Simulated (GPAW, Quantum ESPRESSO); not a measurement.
**Y L₃-edge XANES of YTe (Fm-3m)**

What does one-electron theory with a core hole give for the Y L₃ edge of YTe (Fm-3m)?

Main program and level: GPAW 26.7.0; X-ray absorption from dipole matrix elements to empty bands, plane-wave PAW LDA.

The database entry behind the starting cell differs from later determinations by our own check (0.1 to 0.3 % short, probably kX units), so it need not match the best structure at ambient conditions.

### 1. The starting structure

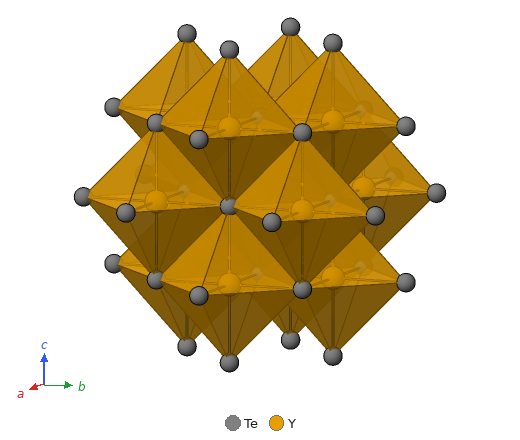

Start, viewed slightly off an axis; tellurium grey, yttrium orange. This picture shows the conventional cell, with its axes. Some periodic images of atoms are drawn too.

### 2. Ground state of the crystal

A plain self-consistent run shows whether there is a gap, which decides the set-up of the core-hole run.

File scf.py:

```python
import numpy as np
from ase import Atoms
from ase.parallel import parprint, paropen
from gpaw import GPAW, PW, FermiDirac, Mixer, MixerDif, setup_paths
from gpaw.test import gen
setup_paths.insert(0, '.')
gen('Y', name='nch2p', xcname='LDA', corehole=(2, 1, 0), write_xml=True)
from gpaw.mpi import world
world.barrier()

atoms = Atoms('TeY',
    cell=[[0, 3.04, 3.04],
     [3.04, 0, 3.04],
     [3.04, 3.04, 0]],
    scaled_positions=[[0, 0, 0],
     [0.5, 0.5, 0.5]],
    pbc=True)
atoms.calc = calc = GPAW(legacy_gpaw=True, mode=PW(500), xc='LDA', setups={1: 'nch2p'},
    kpts={'size': (7, 7, 7), 'gamma': True}, occupations=FermiDirac(0.05),
    charge=0, mixer=Mixer(0.1, 5, 50), maxiter=150,
    convergence={'density': 0.0001}, txt='scf.txt')
energy = atoms.get_potential_energy() + calc.get_reference_energy()
ef = calc.get_fermi_level()
out = dict(energy=energy, fermi=ef, forces=atoms.get_forces().tolist())
parprint(f'all-electron energy {energy:.4f} eV, Fermi level {ef:.4f} eV')
ev = np.array([[calc.get_eigenvalues(k, s) for k in range(len(calc.get_ibz_k_points()))] for s in range(calc.get_number_of_spins())])
out['homo'], out['lumo'], out['counts'] = ev[ev < ef].max(), ev[ev > ef].min(), sorted(set((ev < ef).sum((0, 2)).tolist()))
out['filled'] = (ev[:, 0] < ef).sum(1).tolist()
import json
with paropen('out.json', 'w') as f:
    json.dump(out, f)
```

On the command line:

```bash
OMP_NUM_THREADS=1 mpirun -n 4 gpaw python scf.py
```

Numbers of over 12 decimals in the logs are rounded to 6 here.

What it wrote:

```text
Input parameters:
  convergence: {density: 0.0001}
  kpts: {gamma: True,
         size: (7, 7, 7)}
  maxiter: 150
  mixer: {backend: pulay,
          beta: 0.1,
          method: separate,
          nmaxold: 5,
          weight: 50}
  mode: {ecut: 500.0,
         name: pw}
  occupations: {fixmagmom: False,
                name: fermi-dirac,
                width: 0.05}
  setups: {1: nch2p}

Initialize ...

[... PAW data sets ...]

Reference energy: -276625.382566  # eV

Spin-paired calculation

[... convergence settings ...]
Symmetries present (total): 48
  [... symmetry matrices ...]

343 k-points: 7 x 7 x 7 Monkhorst-Pack grid
20 k-points in the irreducible part of the Brillouin zone
       k-points in crystal coordinates                weights
   0:     0.00000000    0.00000000    0.00000000          1/343
   1:     0.14285714    0.14285714    0.00000000          6/343
   2:     0.14285714    0.14285714    0.14285714          8/343
   3:     0.28571429    0.14285714    0.14285714         12/343
   4:     0.28571429    0.28571429    0.00000000          6/343
   5:     0.28571429    0.28571429    0.14285714         24/343
   6:     0.28571429    0.28571429    0.28571429          8/343
   7:     0.42857143   -0.28571429   -0.28571429         12/343
   8:     0.42857143    0.28571429   -0.42857143         48/343
   9:     0.42857143    0.28571429   -0.28571429         24/343
          ...
  19:     0.42857143    0.42857143    0.42857143          8/343

Wave functions: Plane wave expansion
  Cutoff energy: 500.000 eV
  Number of coefficients (min, max): 1402, 1436
  Pulay-stress correction: 0.000000 eV/Ang^3 (de/decut=0.000000)
  Using FFTW library
  Wavefunction extrapolation:
    Improved wavefunction reuse through dual PAW basis

Occupation numbers: Fermi-Dirac:
  width: 0.0500  # eV

Eigensolver
   Davidson(niter=2)

Densities:
  Coarse grid: 24*24*24 grid
  Fine grid: 48*48*48 grid
  Total Charge: 0.000000

Density mixing:
  Method: separate
  Backend: pulay
  Linear mixing parameter: 0.1
  old densities: 5
  Width of damping distribution: 1.1
  Damping of long wavelength oscillations: 50

[... Hamiltonian set-up ...]
Number of atoms: 2
Number of atomic orbitals: 17
Number of bands in calculation: 15
Number of valence electrons: 17
Bands to converge: occupied

... initialized

Initializing position-dependent things.

Density initialized from atomic densities
Creating initial wave functions:
  15 bands from LCAO basis set

                Y

       Te

Atomic positions and initial magnetic moments

Positions:
   0 Te     0.000000    0.000000    0.000000    ( 0.0000,  0.0000,  0.0000)
   1 Y      3.040000    3.040000    3.040000    ( 0.0000,  0.0000,  0.0000)

Unit cell:
           periodic     x           y           z      points  spacing
  1. axis:    yes    0.000000    3.040000    3.040000    24     0.1463
  2. axis:    yes    3.040000    0.000000    3.040000    24     0.1463
  3. axis:    yes    3.040000    3.040000    0.000000    24     0.1463

  Lengths:   4.299209   4.299209   4.299209
  Angles:   60.000000  60.000000  60.000000

Effective grid spacing dv^(1/3) = 0.1596

iter:   1   -11.976329
iter:   2   -11.978483   -1.58  -1.42
iter:   3   -11.963899   -1.89  -1.46
iter:   4   -11.959238   -3.60  -1.92
iter:   5   -11.957685c  -2.69  -1.90
iter:   6   -11.954961c  -3.56  -2.13
iter:   7   -11.954839c  -5.25  -3.10
iter:   8   -11.954696c  -4.42  -3.11
iter:   9   -11.954714c  -5.13  -3.73
iter:  10   -11.954698c  -6.22  -3.51
iter:  11   -11.954694c  -6.18  -3.97
iter:  12   -11.954694c  -7.40c -4.52c

Converged after 12 iterations.

Dipole moment: (0.000000, 0.000000, 0.000000) |e|*Ang

Energy contributions relative to reference atoms: (reference = -276625.382566)

Kinetic:        +13.992318
Potential:      -12.635536
External:        +0.000000
XC:             -13.298058
Entropy (-ST):   -0.009676
Local:           -0.008579
SIC:             +0.000000
--------------------------
Free energy:    -11.959532
Extrapolated:   -11.954694

Showing only first 2 kpts
 Kpt  Band  Eigenvalues  Occupancy
  0     6      6.42567    2.00000
  0     7      6.42567    2.00000
  0     8      8.33751    1.99635
  0     9      8.33751    1.99635

  1     6      5.93663    2.00000
  1     7      5.93663    2.00000
  1     8      7.90745    2.00000
  1     9      9.10887    0.00022

Fermi level: 8.65274

No gap
No difference between direct/indirect transitions

Forces in eV/Ang:
  0 Te    0.00000    0.00000    0.00000
  1 Y     0.00000    0.00000    0.00000
Scalar-relativistic atomic LDA calculation for Y (Yttrium, Z=39)
Core hole in 2p state (2p occupation: 6.0)
750 radial gridpoints.
|------------------------------------------------|
|------------------------------------------------|
[... the atom generator's iteration count ...]

Energy contributions:
-------------------------
Kinetic:    +3468.645094
XC:          -105.479064
Potential:  -6743.658531
-------------------------
Total:      -3380.492502

state      eigenvalue         ekin         rmax
-----------------------------------------------
1s^2.0 :  -618.543443   785.386613        0.025
2s^2.0 :   -84.799187   156.853497        0.141
2p^6.0 :   -75.594584   151.889632        0.113
3s^2.0 :   -13.512336    39.809453        0.422
3p^6.0 :   -10.520490    36.681922        0.416
3d^10.0:    -5.564517    31.548104        0.361
4s^2.0 :    -1.763072     8.054635        1.128
4p^6.0 :    -1.027192     6.241997        1.244
4d^1.0 :    -0.097195     2.169838        1.804
5s^2.0 :    -0.155371     0.952255        3.320
5p^0.0 :    -0.054980     0.500247        4.410
-----------------------------------------------
(units: Bohr and Hartree)

Generating PAW setup
Kinetic energy of the core from tauc = 3468.026130082391
Cutoffs:
rc(s)=2.510
rc(p)=2.490
rc(d)=2.430
rc(vbar)=2.450
rc(comp)=2.410
rc(nct)=2.510

Kinetic energy of the core states: 3411.009492
Charge: 0.0
Core electrons: 28.0
Valence electrons: 11.0
Pseudo-core charge: 0.003786
Shape function alpha=1.722
Pseudo-electron charge 7.472037
state    eigenvalue         norm
--------------------------------
4s(2) :    -1.763072     0.685202
5s(2) :    -0.155371     0.971849
4p(6) :    -1.027192     0.548140
5p(0) :    -0.054980     0.976393
4d(1) :    -0.097195     0.865310
*d    :     0.902805
--------------------------------

Diagonalizing with gridspacing h=0.050

state   all-electron     PAW
-------------------------------
4s:      -1.763072    -1.763529
4p:      -1.027192    -1.027856
4d:      -0.097195    -0.097523
*f:                    0.059866
-------------------------------
all-electron energy -276637.3373 eV, Fermi level 8.6527 eV
```

Wall time 6.4 s (4 MPI ranks of Arm Neoverse V1, shared host); peak memory 0.17 GiB.

The mesh shows no gap, so the system is treated as a metal and the core electron is put at the Fermi level (neutral cell).

### 3. Spectrum without a core hole, Y atom 2

Without a hole the spectrum is the empty density of states of the right symmetry on the absorber, weighted by matrix elements. It needs only the small cell and serves as the baseline. The data set with a hole of occupation 0 only carries the core orbital.

The absorber has 6 Te at 3.04 Å (octahedral, site symmetry m-3m).

File xas.py:

```python
import numpy as np
from ase import Atoms
from ase.parallel import parprint, paropen
from gpaw import GPAW, PW, FermiDirac, Mixer, MixerDif, setup_paths
from gpaw.test import gen
setup_paths.insert(0, '.')
gen('Y', name='nch2p', xcname='LDA', corehole=(2, 1, 0), write_xml=True)
from gpaw.mpi import world
world.barrier()

atoms = Atoms('TeY',
    cell=[[0, 3.04, 3.04],
     [3.04, 0, 3.04],
     [3.04, 3.04, 0]],
    scaled_positions=[[0, 0, 0],
     [0.5, 0.5, 0.5]],
    pbc=True)
atoms.calc = calc = GPAW(legacy_gpaw=True, mode=PW(500), xc='LDA', setups={1: 'nch2p'},
    kpts={'size': (10, 10, 10), 'gamma': True}, occupations=FermiDirac(0.1),
    charge=0, mixer=Mixer(0.1, 5, 50), maxiter=150,
    convergence={'density': 0.0001}, txt='scf.txt')
energy = atoms.get_potential_energy() + calc.get_reference_energy()
ef = calc.get_fermi_level()
out = dict(energy=energy, fermi=ef, forces=atoms.get_forces().tolist())
parprint(f'all-electron energy {energy:.4f} eV, Fermi level {ef:.4f} eV')
ev = np.array([[calc.get_eigenvalues(k, s) for k in range(len(calc.get_ibz_k_points()))] for s in range(calc.get_number_of_spins())])
out['homo'], out['lumo'], out['counts'] = ev[ev < ef].max(), ev[ev > ef].min(), sorted(set((ev < ef).sum((0, 2)).tolist()))
out['filled'] = (ev[:, 0] < ef).sum(1).tolist()

from ase.units import Ha
from gpaw.xas import dipole_matrix_elements
nb = int(calc.get_number_of_electrons() / 2) + 42
top = nb
nscf = calc.fixed_density(kpts={'size': (9, 9, 9), 'gamma': True},
    convergence={'eigenstates': 1.0}, txt='nscf.txt')
nscf.diagonalize_full_hamiltonian(nbands=nb)
cell = atoms.cell.array
ops = [cell.T @ U.T @ np.linalg.inv(cell.T) for U in nscf.wfs.kd.symmetry.op_scc]
E = np.arange(-25, 34, 0.1)
fwhm = np.interp(E, [4, 25], [1.5, 3.5])
Y, X, zero, highest = 0, 0, 1e9, 1e9
for spin in range(nscf.get_number_of_spins()):
    wfs = nscf.wfs
    A = dipole_matrix_elements(wfs.setups[1])
    eps = np.zeros((wfs.kd.nibzkpts, nb))
    d = np.zeros((3, A.shape[1], wfs.kd.nibzkpts, nb), complex)
    for kpt in wfs.kpt_u:
        if kpt.s == spin and 1 in kpt.P_ani:
            eps[kpt.k] = kpt.eps_n * Ha
            d[:, :, kpt.k] = (kpt.weight * wfs.nspins / 2) ** 0.5 * np.inner(A, kpt.P_ani[1])
    world.sum(eps)
    world.sum(d)
    T = np.einsum('amkn,bmkn->abkn', d, d.conj()).real
    T = sum(np.einsum('ai,ijkn,bj->abkn', R, T, R) for R in ops) / len(ops)
    empty = eps > ef
    zero, highest = min(zero, eps[empty].min()), min(highest, eps[:, top - 1].min())
    lines = [(eps, T, empty)] if spin == 0 else lines + [(eps, T, empty)]
for eps, T, empty in lines:
    f = np.einsum('aakn->akn', T).reshape(3, -1)
    x = eps.ravel() - zero
    w = np.interp(x, E, fwhm) / 2.35482
    g = np.exp(-0.5 * ((E[:, None] - x) / w) ** 2) / (w * (2 * np.pi) ** 0.5)
    Y = Y + (f * empty.ravel()) @ g.T
    X = X + (f * ~empty.ravel()) @ g.T
out.update(E=E.round(2).tolist(), xas=Y.tolist(), xes=X.tolist(), zero=zero, valid=highest - zero, nk=len(eps), nb=nb)
for i in range(0, len(E), 10):
    parprint(f'{E[i]:7.2f}', *(f'{v:10.3e}' for v in Y[:, i]))
import json
with paropen('out.json', 'w') as f:
    json.dump(out, f)
```

On the command line:

```bash
OMP_NUM_THREADS=1 mpirun -n 4 gpaw python xas.py
```

What it wrote:

```text
Input parameters:
  convergence: {density: 0.0001}
  kpts: {gamma: True,
         size: (10, 10, 10)}
  maxiter: 150
  mixer: {backend: pulay,
          beta: 0.1,
          method: separate,
          nmaxold: 5,
          weight: 50}
  mode: {ecut: 500.0,
         name: pw}
  occupations: {fixmagmom: False,
                name: fermi-dirac,
                width: 0.1}
  setups: {1: nch2p}

Initialize ...

[...]
*d    :     0.902805
--------------------------------

Diagonalizing with gridspacing h=0.050

state   all-electron     PAW
-------------------------------
4s:      -1.763072    -1.763529
4p:      -1.027192    -1.027856
4d:      -0.097195    -0.097523
*f:                    0.059866
-------------------------------
all-electron energy -276637.3380 eV, Fermi level 8.6376 eV
[...]
32.00  1.202e-05  1.202e-05  1.202e-05
  33.00  1.241e-05  1.241e-05  1.241e-05
[key lines of the parts left out:]
Converged after 14 iterations.
Dipole moment: (0.000000, 0.000000, 0.000000) |e|*Ang
Free energy:    -11.974638
Fermi level: 8.63757
```

The job ended after 76 s (4 MPI ranks; peak memory 0.44 GiB).

The Y L₃ spectrum, Y atom 2, no core hole (energy from the lowest empty level; intensity scaled to a mean of 1 over the first 20 eV):

```csv
E (eV),intensity
-2.0,0.00
-0.5,0.25
1.0,2.19
2.5,2.89
4.0,0.89
5.5,0.88
7.0,1.08
8.5,0.67
10.0,0.72
11.5,0.65
13.0,0.77
14.5,0.71
16.0,0.61
17.5,0.55
19.0,0.49
20.5,0.56
22.0,0.72
23.5,0.80
25.0,0.72
26.5,0.57
28.0,0.48
29.5,0.49
31.0,0.53
```

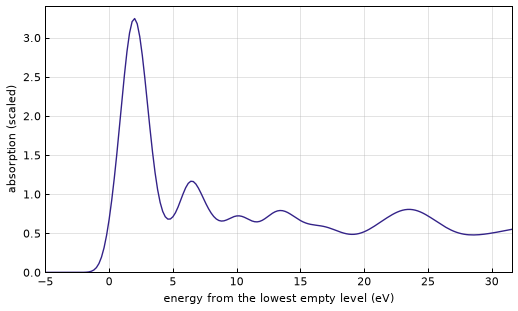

The Y L₃ edge, Y atom 2, no core hole: main maxima at 2.0, 6.4 and 23.6 eV.

Main maxima below 30 eV (height): 2.0 eV (3.25), 6.4 eV (1.16), 10.2 eV (0.72), 13.4 eV (0.79) and 23.6 eV (0.81). At an L edge the dipole rule selects empty d (and weakly s) states on the absorber, and the strong line at the onset measures the empty part of its d band.

The same matrix elements for filled bands give the Y L₃ emission of Y atom 2 (ground-state approximation; energy from the lowest empty level, largest value 1):

```csv
E (eV),emission
-24.0,0.00
-22.5,0.00
-21.0,0.00
-19.5,0.00
-18.0,0.00
-16.5,0.00
-15.0,0.00
-13.5,0.02
-12.0,0.04
-10.5,0.00
-9.0,0.00
-7.5,0.01
-6.0,0.21
-4.5,0.84
-3.0,0.41
-1.5,0.50
0.0,0.79
1.5,0.02
3.0,0.00
```

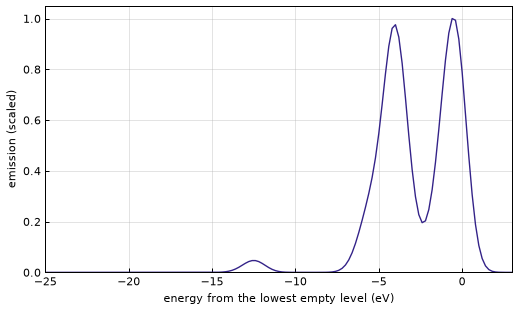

X-ray emission from the filled bands.

Emission maxima: -4.0 eV (0.98) and -0.6 eV (1.00).

### 4. Reference energy of the supercell

The photon energy needs a difference of total energies, so the cell and mesh of the coming hole run are first run without a hole.

scf.py, as its differences from that of step 2:

```diff
@@ -10,11 +10,17 @@
 
-atoms = Atoms('TeY',
-    cell=[[0, 3.04, 3.04],
-     [3.04, 0, 3.04],
-     [3.04, 3.04, 0]],
+atoms = Atoms('Te4Y4',
+    cell=[[0, -6.08, 0],
+     [-6.08, 0, 0],
+     [0, 0, -6.08]],
     scaled_positions=[[0, 0, 0],
-     [0.5, 0.5, 0.5]],
+     [0.5, 0, 0.5],
+     [0, 0.5, 0.5],
+     [0.5, 0.5, 0],
+     [0.5, 0.5, 0.5],
+     [0, 0.5, 0],
+     [0.5, 0, 0],
+     [0, 0, 0.5]],
     pbc=True)
-atoms.calc = calc = GPAW(legacy_gpaw=True, mode=PW(500), xc='LDA', setups={1: 'nch2p'},
-    kpts={'size': (7, 7, 7), 'gamma': True}, occupations=FermiDirac(0.05),
+atoms.calc = calc = GPAW(legacy_gpaw=True, mode=PW(500), xc='LDA', setups={4: 'nch2p'},
+    kpts={'size': (4, 4, 4), 'gamma': True}, occupations=FermiDirac(0.1),
     charge=0, mixer=Mixer(0.1, 5, 50), maxiter=150,
```

On the command line:

```bash
OMP_NUM_THREADS=1 mpirun -n 4 gpaw python scf.py
```

What it wrote:

```text
Input parameters:
  convergence: {density: 0.0001}
  kpts: {gamma: True,
         size: (4, 4, 4)}
  maxiter: 150
  mixer: {backend: pulay,
          beta: 0.1,
          method: separate,
          nmaxold: 5,
          weight: 50}
  mode: {ecut: 500.0,
         name: pw}
  occupations: {fixmagmom: False,
                name: fermi-dirac,
                width: 0.1}
  setups: {4: nch2p}

Initialize ...

[...]
5s(2) :    -0.155371     0.971849
4p(6) :    -1.027192     0.548140
5p(0) :    -0.054980     0.976393
4d(1) :    -0.097195     0.865310
*d    :     0.902805
--------------------------------

Diagonalizing with gridspacing h=0.050

state   all-electron     PAW
-------------------------------
4s:      -1.763072    -1.763529
4p:      -1.027192    -1.027856
4d:      -0.097195    -0.097523
*f:                    0.059866
-------------------------------
all-electron energy -1106549.4320 eV, Fermi level 8.5254 eV
[key lines of the parts left out:]
Converged after 16 iterations.
Dipole moment: (-0.000000, -0.000000, -0.000000) |e|*Ang
Free energy:    -47.962261
Fermi level: 8.52537
```

Wall time 18 s (4 MPI ranks); peak memory 0.22 GiB; 70 s of CPU time.

Reference energy: -1106549.432 eV with the cores included.

(Continued in part 2 of 2.)

[Banner, clock and machine lines of the logs are left out without a mark of their own.]

[Logs are printed without paths, hosts, clocks, repeated set-up lines and the standing remarks that a program may print on its own settings, such as how far it seeks lower states.]

[Hosts, paths, dates, database ids (printed as entryN), source tags and the programs' standing remarks are cut or masked in the printed files.]

[Lists of maxima count a maximum above −3 eV only where it reaches 4 % of the highest in the window and stands out from its surroundings by 2 % of it (1.5 % where it reaches 55 %); shoulders and weaker maxima are passed over, and of the rest the first, up to two pre-edge ones and the few strongest are named.]

[This study's Quantum ESPRESSO runs used version 7.5.]
